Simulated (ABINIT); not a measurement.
# A GW chain in ABINIT: TlBiSe2 (R-3m), part 2 of 3

Wanted: ground state, empty states, screening and self-energy for TlBiSe2 (R-3m).

ABINIT 10.8.3; PBEsol and many-body steps on it, plane waves. Known limits of the many-body steps: not at the basis limit; model gap, bands may invert with spin-orbit coupling; mesh may overstate the screening; no spin-orbit coupling.

So far. Step 2 (Ground state): The gap is direct, at Γ.

## 3. Bands along the symmetry lines

Level of this step: DFT, PBEsol, plane waves, norm-conserving pseudopotentials (ABINIT).

Levels along a band path, at the cheap level, show where the edges lie and whether the meshes to come will hold them.

run.abi

```
acell 3*1.0 Angstrom
rprim 
  2.141164201300 1.236201728000 7.584980690000
  -2.141164201300 1.236201728000 7.584980690000
  0.000000000000 -2.472403456000 7.584980690000
ntypat 3
znucl 81 83 34
natom 4
typat 1 2 3 3
xred 
  0.500000000000 0.500000000000 0.500000000000
  0.000000000000 0.000000000000 0.000000000000
  0.738803630000 0.738803630000 0.738803630000
  0.261196370000 0.261196370000 0.261196370000
pp_dirpath "pseudos"
pseudos "Tl.upf, Bi.upf, Se.upf"
ecut 48
iscf -2
irdden 1
kptopt 0
nkpt 31
kpt 
  0.00000000 0.00000000 0.00000000
  0.12500000 0.12500000 0.12500000
  0.25000000 0.25000000 0.25000000
  0.37500000 0.37500000 0.37500000
  0.50000000 0.50000000 0.50000000
  0.57890624 0.42109376 0.50000000
  0.65781249 0.34218751 0.50000000
  0.73671873 0.26328127 0.50000000
  0.81562497 0.18437503 0.50000000
  0.50000000 -0.18437503 0.18437503
  0.50000000 -0.13828127 0.13828127
  0.50000000 -0.09218751 0.09218751
  0.50000000 -0.04609376 0.04609376
  0.50000000 0.00000000 0.00000000
  0.37500000 0.00000000 0.00000000
  0.25000000 0.00000000 0.00000000
  0.12500000 0.00000000 0.00000000
  0.00000000 0.00000000 0.00000000
  0.08554688 -0.08554688 0.00000000
  0.17109376 -0.17109376 0.00000000
  0.25664064 -0.25664064 0.00000000
  0.34218752 -0.34218752 -0.00000000
  0.65781248 0.00000000 0.34218752
  0.61835936 0.00000000 0.38164064
  0.57890624 0.00000000 0.42109376
  0.53945312 0.00000000 0.46054688
  0.50000000 0.00000000 0.50000000
  0.37500000 0.00000000 0.37500000
  0.25000000 0.00000000 0.25000000
  0.12500000 0.00000000 0.12500000
  0.00000000 0.00000000 0.00000000
istwfk *1
nband 53
nbdbuf 2
tolwfr 1e-08
nstep 40
prtwf 0
prtvol 0
indata_prefix "in"
outdata_prefix "out"
tmpdata_prefix "tmp"
```

On the command line:

```bash
OMP_NUM_THREADS=1 mpirun -n 8 abinit run.abi > log
```

Numbers of over 12 decimals in the logs are rounded to 6 here.

What it wrote:

```text
.Version 10.8.3 of ABINIT. v10.8.2 released Aug 2026.

 Symmetries : space group R-3 m (#166); Bravais hR (rhombohedral)
[... echo of the input left out ...]
== DATASET  1 ==================================================================
-   mpi_nproc: 8, omp_nthreads: 1 (-1 if OMP is not activated)

--- !DatasetInfo
iteration_state: {dtset: 1, }
dimensions: {natom: 4, nkpt: 31, mband: 53, nsppol: 1, nspinor: 1, nspden: 1, mpw: 13011, }
cutoff_energies: {ecut:  48.0, pawecutdg:  -1.0, }
electrons: {nelect:   9.20000000E+01, charge:   0.00000000E+00, occopt:   1.00000000E+00, tsmear:   1.00000000E-02, }

 Real(R)+Recip(G) space primitive vectors, cartesian coordinates (Bohr,Bohr^-1):
 R(1)=  4.0462139  2.3360827 14.3335362  G(1)=  0.1235723  0.0713445  0.0232555
 R(2)= -4.0462139  2.3360827 14.3335362  G(2)= -0.1235723  0.0713445  0.0232555
 R(3)=  0.0000000 -4.6721654 14.3335362  G(3)=  0.0000000 -0.1426890  0.0232555
 Unit cell volume ucvol=  8.1290848E+02 bohr^3
 Angles (23,13,12)=  3.11371524E+01  3.11371524E+01  3.11371524E+01 degrees

 getcut: wavevector=  0.0000  0.0000  0.0000  ngfft=  96  96  96
         ecut(hartree)=     48.000   => boxcut(ratio)=   2.04178

--- Pseudopotential description ------------------------------------------------
- Tl Generated using ONCVPSP code by D. R. Hamann
- 81.00000  21.00000  180301                  znucl, zion, pspdat
12 -116133 2 -1 2008                          pspcod,pspxc,lmax,lloc,mmax
     nproj     2     2     2
  pspatm : epsatm=   25.94155489
         --- l  ekb(1:nproj) -->
             0   16.578515    1.971474
             1    7.687221    1.303279
             2    3.866537    0.545680
 pspatm: atomic psp has been read  and splines computed

- Bi Generated using ONCVPSP code by D. R. Hamann
- 83.00000  23.00000  180301                  znucl, zion, pspdat
12 -116133 2 -1 1472                          pspcod,pspxc,lmax,lloc,mmax
     nproj     2     2     2
  pspatm : epsatm=   28.42398882
         --- l  ekb(1:nproj) -->
[...]
pspatm: atomic psp has been read  and splines computed

- Se Generated using ONCVPSP code by D. R. Hamann
- 34.00000  24.00000  180301                  znucl, zion, pspdat
12 -116133 2 -1 1198                          pspcod,pspxc,lmax,lloc,mmax
     nproj     2     2     2
  pspatm : epsatm=   25.27915816
         --- l  ekb(1:nproj) -->
[...]
pspatm: atomic psp has been read  and splines computed

--------------------------------------------------------------------------------

================================================================================
 prteigrs : about to open file out_EIG
 Non-SCF case, kpt    1 (  0.00000  0.00000  0.00000), residuals and eigenvalues=
  4.63E-09  7.97E-09  3.24E-09  2.84E-09  6.12E-09  4.33E-09  9.24E-09  4.07E-09
  9.23E-09  3.97E-09  1.95E-09  4.02E-09  2.60E-09  1.51E-09  4.93E-09  3.75E-09
[...]
Non-SCF case, kpt   30 (  0.12500  0.00000  0.12500), residuals and eigenvalues=
[...]
Non-SCF case, kpt   31 (  0.00000  0.00000  0.00000), residuals and eigenvalues=
[...]
-1.6347E-01 -1.6347E-01 -1.1270E-01  2.6386E-02  1.5851E-01  1.6030E-01
  1.6030E-01  1.8375E-01  1.8375E-01  2.3062E-01  2.3582E-01  2.9115E-01
[...]
--- !ResultsGS
iteration_state: {dtset: 1, }
comment   : Summary of ground state results
lattice_vectors:
- [  4.0462139,   2.3360827,  14.3335362, ]
- [ -4.0462139,   2.3360827,  14.3335362, ]
- [  0.0000000,  -4.6721654,  14.3335362, ]
lattice_lengths: [  15.07579,   15.07579,   15.07579, ]
lattice_angles: [ 31.137,  31.137,  31.137, ] # degrees, (23, 13, 12)
lattice_volume:   8.1290848E+02
convergence: {deltae:  0.000E+00, res2:  0.000E+00, residm:  9.985E-09, diffor:  0.000E+00, }
etotal    :  -1.09974765E+03
entropy   :   0.00000000E+00
fermie    :   2.30618568E-01
cartesian_stress_tensor: null
pressure_GPa: null
xred      :
- [  5.0000E-01,   5.0000E-01,   5.0000E-01, Tl]
- [  0.0000E+00,   0.0000E+00,   0.0000E+00, Bi]
- [  7.3880E-01,   7.3880E-01,   7.3880E-01, Se]
- [  2.6120E-01,   2.6120E-01,   2.6120E-01, Se]
cartesian_forces: null
force_length_stats: {min: null, max: null, mean: null, }

 Integrated electronic density in atomic spheres:
 ------------------------------------------------
 Atom  Sphere_radius  Integrated_density
[...]
================================================================================

 ----iterations are completed or convergence reached----

 Mean square residual over all n,k,spin=   50.022E-10; max=  99.855E-10
 reduced coordinates (array xred) for    4 atoms
[...]
0.738803630000      0.738803630000      0.738803630000
       0.261196370000      0.261196370000      0.261196370000

 cartesian coordinates (angstrom) at end:
    1      0.000000     0.000000    11.377471
    2      0.000000     0.000000     0.000000
    3      0.000000    -0.000000    16.811434
    4     -0.000000     0.000000     5.943508
 length scales=  1.889726125908  1.889726125908  1.889726125908 bohr
              =  1.000000000000  1.000000000000  1.000000000000 angstroms
 prteigrs : about to open file out_EIG
 Eigenvalues (hartree) for nkpt=  31  k points:
 kpt#   1, nband= 53, wtk=  1.00000, kpt=  0.0000  0.0000  0.0000 (reduced coord)
[...]
kpt#   2, nband= 53, wtk=  1.00000, kpt=  0.1250  0.1250  0.1250 (reduced coord)
[...]
kpt#   3, nband= 53, wtk=  1.00000, kpt=  0.2500  0.2500  0.2500 (reduced coord)
[...]
kpt#  30, nband= 53, wtk=  1.00000, kpt=  0.1250  0.0000  0.1250 (reduced coord)
[...]
0.32019    0.39238    0.39281    0.41494    0.46272
 kpt#  31, nband= 53, wtk=  1.00000, kpt=  0.0000  0.0000  0.0000 (reduced coord)
[...]
-0.22570   -0.16598   -0.16598   -0.16464   -0.16347   -0.16347   -0.11270    0.02639
   0.15851    0.16030    0.16030    0.18375    0.18375    0.23062    0.23582    0.29115
   0.29115    0.41479    0.43501    0.43501    0.46518

== END DATASET(S) ==============================================================
================================================================================

 -outvars: echo values of variables after computation  --------
            nband          53
             nkpt          31
          spgroup         166
 [... the other variables as echoed above ...]

 Calculation completed.
```

Elapsed: 1.7 min, on 8 MPI ranks of Arm Neoverse V2, shared host; peak memory 1.6 GiB.

This step gave:

| Property | Result |
| --- | --- |
| gap | 0.1415 eV |
| k of the valence top | 0, 0, 0 |
| k of the conduction bottom | 0, 0, 0 |
| least direct gap | 0.1415 eV |

The gap is 0.141 eV, as in the run before at this level.

Electronic bands along the path, in eV, zero at the top of the highest filled band:

| point | band 43 | band 44 | band 45 | band 46 | band 47 | band 48 | band 49 | band 50 |
| --- | --- | --- | --- | --- | --- | --- | --- | --- |
| Γ | -1.91 | -1.28 | -1.28 | 0.00 | 0.14 | 1.65 | 1.65 | 5.01 |
| T | -1.60 | -1.37 | -1.37 | -0.71 | 1.24 | 1.91 | 1.91 | 3.40 |
| H2 | -3.32 | -2.14 | -1.46 | -1.21 | 2.12 | 2.20 | 3.41 | 3.68 |
| jump to H0 | -3.32 | -2.14 | -1.46 | -1.21 | 2.12 | 2.20 | 3.41 | 3.68 |
| L | -2.65 | -2.22 | -1.99 | -1.68 | 2.32 | 2.87 | 3.09 | 4.03 |
| Γ | -1.91 | -1.28 | -1.28 | 0.00 | 0.14 | 1.65 | 1.65 | 5.01 |
| S0 | -3.45 | -2.11 | -1.62 | -0.84 | 1.54 | 2.68 | 3.15 | 4.04 |
| jump to S2 | -3.45 | -2.11 | -1.62 | -0.84 | 1.54 | 2.68 | 3.15 | 4.04 |
| F | -3.24 | -1.40 | -1.30 | -0.26 | 0.36 | 1.59 | 2.10 | 4.10 |
| Γ | -1.91 | -1.28 | -1.28 | 0.00 | 0.14 | 1.65 | 1.65 | 5.01 |

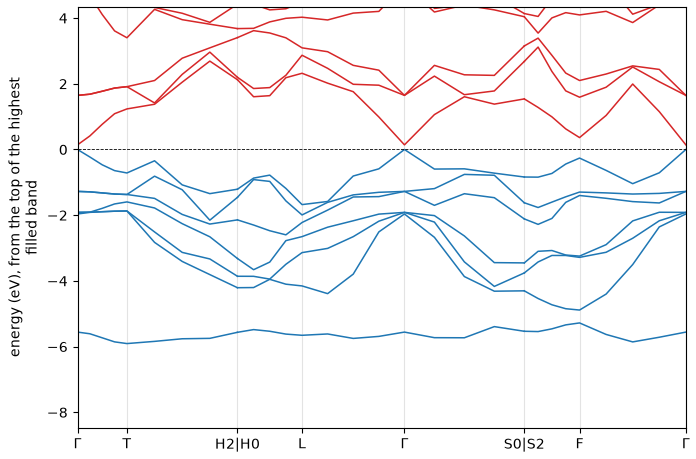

Electronic bands along the path; lines of filled and empty bands in two colours.

## 4. Empty states on the mesh, 4×4×4 mesh, 280 bands

The sums over transitions need many empty states on a uniform mesh; this step solves for them.

run.abi

```
acell 3*1.0 Angstrom
rprim 
  2.141164201300 1.236201728000 7.584980690000
  -2.141164201300 1.236201728000 7.584980690000
  0.000000000000 -2.472403456000 7.584980690000
ntypat 3
znucl 81 83 34
natom 4
typat 1 2 3 3
xred 
  0.500000000000 0.500000000000 0.500000000000
  0.000000000000 0.000000000000 0.000000000000
  0.738803630000 0.738803630000 0.738803630000
  0.261196370000 0.261196370000 0.261196370000
pp_dirpath "pseudos"
pseudos "Tl.upf, Bi.upf, Se.upf"
ecut 48
ngkpt 4 4 4
nshiftk 1
shiftk 0 0 0
kptopt 1
chksymbreak 0
iscf -2
irdden 1
istwfk *1
nband 280
nbdbuf 24
tolwfr 1e-09
nstep 60
prtvol 0
indata_prefix "in"
outdata_prefix "out"
tmpdata_prefix "tmp"
```

What it wrote:

```text
.Version 10.8.3 of ABINIT. v10.8.2 released Aug 2026.

 Symmetries : space group R-3 m (#166); Bravais hR (rhombohedral)
[... echo of the input left out ...]
== DATASET  1 ==================================================================
-   mpi_nproc: 8, omp_nthreads: 1 (-1 if OMP is not activated)
-    --> not optimal distribution: autoparal keyword recommended in input file <--

--- !DatasetInfo
iteration_state: {dtset: 1, }
dimensions: {natom: 4, nkpt: 13, mband: 280, nsppol: 1, nspinor: 1, nspden: 1, mpw: 12963, }
cutoff_energies: {ecut:  48.0, pawecutdg:  -1.0, }
electrons: {nelect:   9.20000000E+01, charge:   0.00000000E+00, occopt:   1.00000000E+00, tsmear:   1.00000000E-02, }

 Real(R)+Recip(G) space primitive vectors, cartesian coordinates (Bohr,Bohr^-1):
 R(1)=  4.0462139  2.3360827 14.3335362  G(1)=  0.1235723  0.0713445  0.0232555
 R(2)= -4.0462139  2.3360827 14.3335362  G(2)= -0.1235723  0.0713445  0.0232555
 R(3)=  0.0000000 -4.6721654 14.3335362  G(3)=  0.0000000 -0.1426890  0.0232555
 Unit cell volume ucvol=  8.1290848E+02 bohr^3
 Angles (23,13,12)=  3.11371524E+01  3.11371524E+01  3.11371524E+01 degrees

 getcut: wavevector=  0.0000  0.0000  0.0000  ngfft=  96  96  96
         ecut(hartree)=     48.000   => boxcut(ratio)=   2.04178

--- Pseudopotential description ------------------------------------------------
- Tl Generated using ONCVPSP code by D. R. Hamann
- 81.00000  21.00000  180301                  znucl, zion, pspdat
12 -116133 2 -1 2008                          pspcod,pspxc,lmax,lloc,mmax
     nproj     2     2     2
  pspatm : epsatm=   25.94155489
         --- l  ekb(1:nproj) -->
             0   16.578515    1.971474
             1    7.687221    1.303279
             2    3.866537    0.545680
 pspatm: atomic psp has been read  and splines computed

- Bi Generated using ONCVPSP code by D. R. Hamann
- 83.00000  23.00000  180301                  znucl, zion, pspdat
12 -116133 2 -1 1472                          pspcod,pspxc,lmax,lloc,mmax
     nproj     2     2     2
  pspatm : epsatm=   28.42398882
         --- l  ekb(1:nproj) -->
[...]
pspatm: atomic psp has been read  and splines computed

- Se Generated using ONCVPSP code by D. R. Hamann
- 34.00000  24.00000  180301                  znucl, zion, pspdat
12 -116133 2 -1 1198                          pspcod,pspxc,lmax,lloc,mmax
     nproj     2     2     2
  pspatm : epsatm=   25.27915816
         --- l  ekb(1:nproj) -->
[...]
pspatm: atomic psp has been read  and splines computed

--------------------------------------------------------------------------------

================================================================================
 prteigrs : about to open file out_EIG
 Non-SCF case, kpt    1 (  0.00000  0.00000  0.00000), residuals and eigenvalues=
  4.07E-10  7.33E-10  5.44E-10  1.04E-10  1.15E-10  1.28E-10  1.19E-10  9.77E-11
  9.08E-11  1.78E-10  1.98E-10  5.83E-10  5.07E-10  4.35E-10  8.25E-10  3.98E-10
  1.02E-10  6.41E-11  7.17E-11  9.93E-11  6.95E-11  5.25E-11  6.07E-11  7.75E-11
[...]
-7.3828E+00 -7.3828E+00 -5.4174E+00 -5.1657E+00 -5.1657E+00 -5.1655E+00
 -5.1655E+00 -5.1655E+00 -5.1655E+00 -4.4095E+00 -3.1400E+00 -3.1400E+00
 -3.1399E+00 -2.3905E+00 -2.3905E+00 -2.3896E+00 -1.5045E+00 -1.5045E+00
[...]
3.0533E+00  3.0533E+00  3.0810E+00  3.0810E+00  3.0889E+00  3.0889E+00
  3.0946E+00  3.1210E+00  3.1210E+00  3.1656E+00  3.1814E+00  3.1874E+00
  3.1986E+00  3.1993E+00  3.2046E+00  3.2094E+00
 prteigrs : prtvol=0 or 1, do not print more k-points.

--- !ResultsGS
iteration_state: {dtset: 1, }
comment   : Summary of ground state results
lattice_vectors:
- [  4.0462139,   2.3360827,  14.3335362, ]
- [ -4.0462139,   2.3360827,  14.3335362, ]
- [  0.0000000,  -4.6721654,  14.3335362, ]
lattice_lengths: [  15.07579,   15.07579,   15.07579, ]
lattice_angles: [ 31.137,  31.137,  31.137, ] # degrees, (23, 13, 12)
lattice_volume:   8.1290848E+02
convergence: {deltae:  0.000E+00, res2:  0.000E+00, residm:  9.967E-10, diffor:  0.000E+00, }
etotal    :  -1.09974765E+03
entropy   :   0.00000000E+00
fermie    :   2.30618568E-01
cartesian_stress_tensor: null
pressure_GPa: null
xred      :
- [  5.0000E-01,   5.0000E-01,   5.0000E-01, Tl]
- [  0.0000E+00,   0.0000E+00,   0.0000E+00, Bi]
- [  7.3880E-01,   7.3880E-01,   7.3880E-01, Se]
- [  2.6120E-01,   2.6120E-01,   2.6120E-01, Se]
cartesian_forces: null
force_length_stats: {min: null, max: null, mean: null, }

 Integrated electronic density in atomic spheres:
 ------------------------------------------------
 Atom  Sphere_radius  Integrated_density
[...]
================================================================================

 ----iterations are completed or convergence reached----

 Mean square residual over all n,k,spin=   41.243E-11; max=  99.666E-11
 reduced coordinates (array xred) for    4 atoms
[...]
0.738803630000      0.738803630000      0.738803630000
       0.261196370000      0.261196370000      0.261196370000

 cartesian coordinates (angstrom) at end:
    1      0.000000     0.000000    11.377471
    2      0.000000     0.000000     0.000000
    3      0.000000    -0.000000    16.811434
    4     -0.000000     0.000000     5.943508
 length scales=  1.889726125908  1.889726125908  1.889726125908 bohr
              =  1.000000000000  1.000000000000  1.000000000000 angstroms
 prteigrs : about to open file out_EIG
 Eigenvalues (hartree) for nkpt=  13  k points:
 kpt#   1, nband=280, wtk=  0.01563, kpt=  0.0000  0.0000  0.0000 (reduced coord)
[...]
3.05326    3.05326    3.08098    3.08098    3.08887    3.08887    3.09458    3.12096
   3.12096    3.16559    3.18142    3.18745    3.19860    3.19932    3.20465    3.20944
 prteigrs : prtvol=0 or 1, do not print more k-points.

== END DATASET(S) ==============================================================
================================================================================

 -outvars: echo values of variables after computation  --------
            nband         280
             nkpt          13
          spgroup         166
 [... the other variables as echoed above ...]

 Calculation completed.
```

The job ended after 7.7 min (8 MPI ranks; peak memory 2.1 GiB; 62 min of CPU time).

Numbers from this step:

* gap: 0.1415 eV
* k of the valence top: 0, 0, 0
* k of the conduction bottom: 0, 0, 0
* least direct gap: 0.1415 eV
* k points computed: 13
* lowest point of the top converged band, above the valence top: 74.7976 eV

On this mesh the gap is 0.141 eV.

## 5. Screening, 4×4×4 mesh, 131 bands, screening to 114.3 eV

The RPA dielectric matrix is built and inverted for each q.

This step: RPA screening on PBEsol, plane waves, norm-conserving pseudopotentials.

run.abi: that of step 4 with these lines changed.

```diff
@@ -22,10 +22,11 @@
 chksymbreak 0
-iscf -2
-irdden 1
 istwfk *1
-nband 280
-nbdbuf 24
-tolwfr 1e-09
-nstep 60
-prtvol 0
+occopt 1
+irdwfk 1
+optdriver 3
+nband 131
+ecuteps 4.2
+inclvkb 2
+awtr 1
+symchi 1
 indata_prefix "in"
@@ -33 +34,2 @@
 tmpdata_prefix "tmp"
+gwmem 10
```

On the command line:

```bash
OMP_NUM_THREADS=2 mpirun -n 4 abinit run.abi > log
```

What it wrote:

```text
.Version 10.8.3 of ABINIT. v10.8.2 released Aug 2026.

 Symmetries : space group R-3 m (#166); Bravais hR (rhombohedral)
[... echo of the input left out ...]
== DATASET  1 ==================================================================
-   mpi_nproc: 4, omp_nthreads: 2 (-1 if OMP is not activated)

--- !DatasetInfo
iteration_state: {dtset: 1, }
dimensions: {natom: 4, nkpt: 13, mband: 131, nsppol: 1, nspinor: 1, nspden: 1, mpw: 12963, }
cutoff_energies: {ecut:  48.0, pawecutdg:  -1.0, }
electrons: {nelect:   9.20000000E+01, charge:   0.00000000E+00, occopt:   1.00000000E+00, tsmear:   1.00000000E-02, }

 SCREENING: Calculation of the susceptibility and dielectric matrices

 Based on a program developped by R.W. Godby, V. Olevano, G. Onida, and L. Reining.
 Incorporated in ABINIT by V. Olevano, G.-M. Rignanese, and M. Torrent.
.Using double precision arithmetic ; gwpc =  8

[... cell and pseudopotentials left out ...]
--------------------------------------------------------------------------------

 ==== K-mesh for the wavefunctions ====
 Number of points in the irreducible wedge :    13
[... list of points left out ...]
 Together with 12 symmetry operations and time-reversal symmetry
 yields    64 points in the full Brillouin Zone.

 ==== Q-mesh for the screening function ====
 Number of points in the irreducible wedge :    13
[... list of points left out ...]
 Together with 12 symmetry operations and time-reversal symmetry
 yields    64 points in the full Brillouin Zone.

 setmesh: FFT mesh size selected  =    64x   64x   64
          total number of points  =       262144

 vcoul_init : cutoff-mode = AUXILIARY_FUNCTION
 q-points for optical limit:   1
     1)      0.000010    0.000020    0.000030

- screening: taking advantage of time-reversal symmetry
- Maximum band index for partially occupied states nbvw = 46
- Remaining bands to be divided among processors   nbcw = 85
- Number of bands treated by each node ~21

 Number of electrons calculated from density =   92.0000; Expected =   92.0000
 average of density, n =  0.113174
 r_s =    1.2825
 omega_plasma =   32.4510 [eV]

 calculating chi0 at frequencies [eV] :
  1    0.000000E+00    0.000000E+00
  2    0.000000E+00    3.245104E+01

--------------------------------------------------------------------------------
  q-point number  1        q = ( 0.000000, 0.000000, 0.000000) [r.l.u.]
--------------------------------------------------------------------------------
[... chi0 elements left out ...]
 For q-point:  0.000010 0.000020 0.000030
  dielectric constant =  86.7810
  dielectric constant without local fields =  96.1323

  Average fulfillment of the sum rule on Im[epsilon] for q-point    1 :     38.55  [%]
[... wings left out ...]
  q-point number  2        q = ( 0.250000, 0.000000, 0.000000) [r.l.u.]
--------------------------------------------------------------------------------
[... chi0 elements left out ...]
  Average fulfillment of the sum rule on Im[epsilon] for q-point    2 :     43.73  [%]

 [... 11 further q-points ...]
```

It took 38 min on 4 MPI ranks; peak memory 1.8 GiB; 3.2 h of CPU time.

Numbers from this step:

```yaml
eps_infinity_with_local_fields_on_this_mesh_along_the_program_s_q_direction: 86.78
the_same_without_local_fields: 96.13
plasma_frequency: 32.45 eV
plane_waves_in_the_screening_matrix: 337
```

Local fields lower ε∞ by 10 %.

(Part 2 of 3 ends here.)

[Paths, hosts, dates, memory and timing lines, banners, echoed tables and standing remarks are left out of the program output.]

[Logs are printed without paths, hosts, clocks, repeated set-up lines and the standing remarks that a program may print on its own settings, such as how far it seeks lower states.]

[Runs of the session that timed out or met a known fault of the program may be left out.]

[Hosts, paths, dates, database ids (printed as entryN), source tags and the programs' standing remarks are cut or masked in the printed files.]

[G0W0 gaps are taken among the corrected bands and points alone; a level outside them can change the order at an edge.]

[Where the unnamed code stands beside ABINIT at settings called matched, ABINIT's density can come from a denser mesh and the files from another edition; pairs whose starting gaps differed by over 0.03 eV were left out, so agreement reads better than it is.]
